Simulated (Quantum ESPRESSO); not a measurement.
**A series of single points on AgCl**

System: AgCl (Fm-3m, 2 atoms in the cell).
Method: Kohn-Sham DFT of a periodic cell, LDA, PseudoDojo 0.4.1 SR LDA standard, no spin polarisation (Quantum ESPRESSO 7.5).

The 7 runs differ only in the geometry, by an even scaling of the cell at fixed fractional positions. The structure derives from an entry of the Crystallography Open Database.

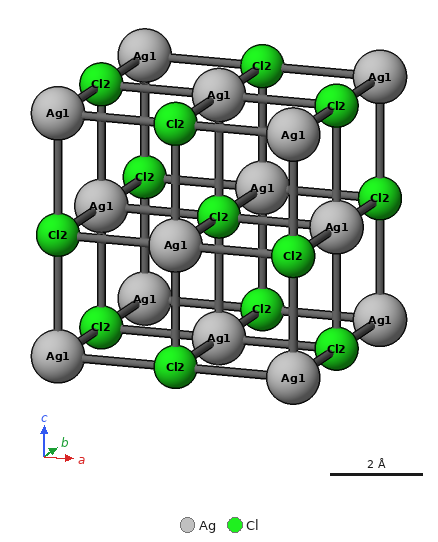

Figure 1. The structure of run 4 (ball-and-stick view of the cell 4 times as large as that of the calculation, set on its symmetry axes, seen slightly off an axis; atoms are numbered from 1 in the order of the input).

**Input of run 4**
```
&CONTROL
  calculation = 'scf'
  prefix = 'pwscf'
  outdir = './tmp'
  pseudo_dir = './pseudo'
  tprnfor = .true.
  tstress = .true.
  disk_io = 'nowf'
/
&SYSTEM
  ibrav = 0
  nat = 2
  ntyp = 2
  ecutwfc = 86
  nbnd = 20
  occupations = 'smearing'
  smearing = 'fd'
  degauss = 0.00367493
/
&ELECTRONS
  conv_thr = 4d-10
  electron_maxstep = 120
  mixing_beta = 0.5
/
ATOMIC_SPECIES
Ag   107.8682 Ag.upf
Cl    35.4500 Cl.upf
CELL_PARAMETERS angstrom
   0.0000000000    2.7350000000    2.7350000000
   2.7350000000    0.0000000000    2.7350000000
   2.7350000000    2.7350000000    0.0000000000
ATOMIC_POSITIONS crystal
Ag     0.0000000000    0.0000000000    0.0000000000
Cl     0.5000000000    0.5000000000    0.5000000000
K_POINTS automatic
8 8 8 0 0 0
```

Command:
```bash
OMP_NUM_THREADS=1 pw.x -in pw.in > pw.out
```

Run 3 differs from it as follows:
```diff
-   0.0000000000    2.7350000000    2.7350000000
-   2.7350000000    0.0000000000    2.7350000000
-   2.7350000000    2.7350000000    0.0000000000
+   0.0000000000    2.7166437422    2.7166437422
+   2.7166437422    0.0000000000    2.7166437422
+   2.7166437422    2.7166437422    0.0000000000
```

**Results, with one run withheld**

```csv
run,volume per atom (Å³),"free energy per atom, from the lowest run given (meV)",pressure (GPa),gap on the mesh (eV)
1,19.231,0.00,−0.17,0.63
2,19.640,2.17,−1.54,0.62
3,20.049,?,?,?
4,20.458,15.95,−3.79,0.61
5,20.868,26.78,−4.71,0.61
6,21.277,39.80,−5.51,0.61
7,21.686,54.73,−6.20,0.62
```

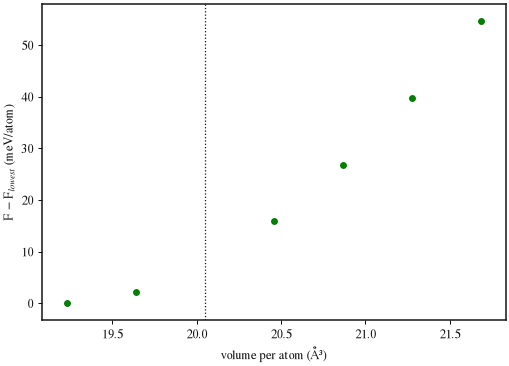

Figure 2. Free energy per atom of the runs given; the dotted line marks run 3.

Fit the runs given and predict run 3.

A cubic polynomial in V^(−2/3) (the Birch–Murnaghan form), fitted to the 6 runs given, misses them by at most 0.01 meV per atom. With x = V^(−2/3) − 0.13352 Å⁻², it reads F = 16.857 − 5549 x + 4.4357e+05 x² + 2.0629e+06 x³ (meV per atom). At run 3 it gives 7.63 meV per atom, and the run itself gives 7.62. The slope of the fit gives a pressure −dF/dV of −2.72 GPa there, and the run prints −2.74 GPa. The fit has no minimum inside this range.

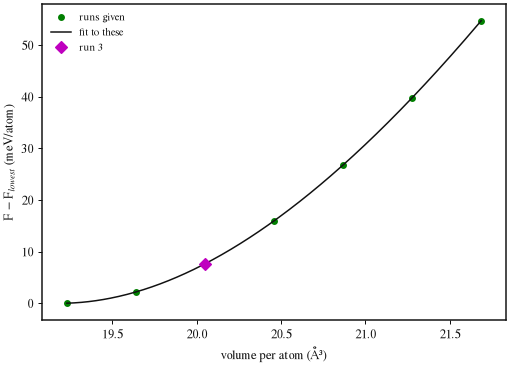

Figure 3. The fit and the withheld run.

**Some lines of the output (run 3)**
```
[...]
     unit-cell volume          =     270.5981 (a.u.)^3
     number of k points=    29  Fermi-Dirac smearing, width (Ry)=  0.0037
     total energy              =    -342.81370809 Ry
     total energy              =    -342.82352385 Ry
     total energy              =    -342.82481381 Ry
     total energy              =    -342.82483099 Ry
     total energy              =    -342.82483204 Ry
     total energy              =    -342.82483211 Ry
     total energy              =    -342.82483212 Ry
     the Fermi energy is     9.3023 ev
!    total energy              =    -342.82483212 Ry
     The total energy is F=E-TS. E is the sum of the following terms:
     Computing stress (Cartesian axis) and pressure
          total   stress  (Ry/bohr**3)                   (kbar)     P=      -27.43
```

Timing: 7 timed runs behind this (LDA single point; inputs of 2 atoms) needed 35 to 37 s of wall time each (median 36 s), on one thread of Arm Neoverse V1. The hosts were shared with other jobs.
